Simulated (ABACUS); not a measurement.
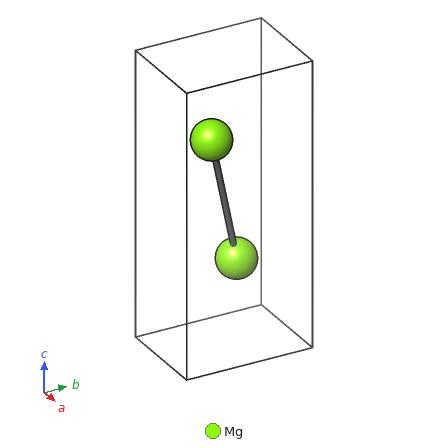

System: Mg, space group P6_3/mmc (No. 194). The picture shows the conventional cell.

Structure:
```cif
data_structure
_symmetry_space_group_name_H-M 'P 1'
_symmetry_Int_Tables_number 1
_cell_length_a 3.2093
_cell_length_b 3.2093
_cell_length_c 5.2103
_cell_angle_alpha 90.000
_cell_angle_beta 90.000
_cell_angle_gamma 120.000
_cell_volume 46.47
loop_
_atom_site_label
_atom_site_type_symbol
_atom_site_fract_x
_atom_site_fract_y
_atom_site_fract_z
_atom_site_occupancy
Mg1 Mg 0.66667 0.33333 0.75000 1
Mg2 Mg 0.33333 0.66667 0.25000 1
```

How it was computed, with ABACUS 3.10.1: DFT in plane waves or numerical atomic orbitals with pseudopotentials, no spin polarisation; energies at scaled volumes of the given cell, shape and fractions fixed, counted from the fit's minimum, third-order Birch-Murnaghan fit. Level: SCAN.

```json
{"setting": "k mesh", "value": "6×6×3"}
{"setting": "occupations", "value": "Fermi–Dirac"}
{"setting": "smearing width", "value": "0.05 eV"}
{"setting": "potentials", "value": "SG15 ONCV 1.2 PBE"}
{"setting": "wave cutoff", "value": "1320 eV"}
{"setting": "density cutoff", "value": "5279 eV"}
{"setting": "program settings", "value": "basis pw"}
```

Predict the energy and pressure against volume. The volume takes the values 21.84, 22.77, 23.70, 24.63 Å³/atom.

A third-order Birch–Murnaghan fit gives V0 = 23.24 Å³/atom, B0 = 31.6 GPa and B′ = 6.4. The energy is 9.68 meV/atom at volume 21.84 Å³/atom and 7.08 meV/atom at 24.63 Å³/atom; the lowest computed point is at volume 23.70 Å³/atom (0.85 meV/atom). The pressure falls from 2.35 GPa at volume 21.84 Å³/atom to −1.68 GPa at 24.63 Å³/atom, and changes sign near 23.22 Å³/atom.

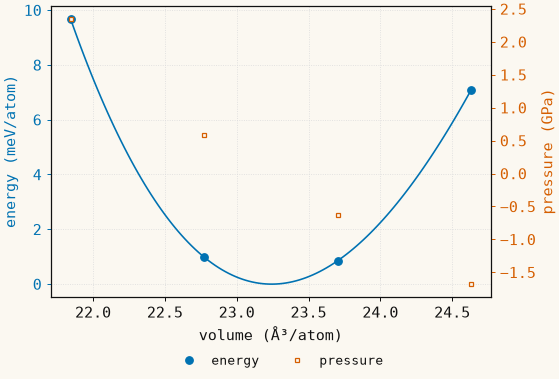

Limits of the calculation: coarse k mesh; shape and atomic fractions are frozen while scaling, which makes layered, chain and framework solids too stiff.

Cost: 5 timed runs behind this (SCAN equation of state; inputs of 2 atoms) needed 48 s to 3.3 min of wall time each (median 51 s), on 4 MPI ranks of Intel Xeon Platinum 8259CL (Skylake/Cascade Lake). Launch command: `OMP_NUM_THREADS=1 mpirun -np 4 abacus > log`. The hosts were shared with other jobs, which can slow a run.
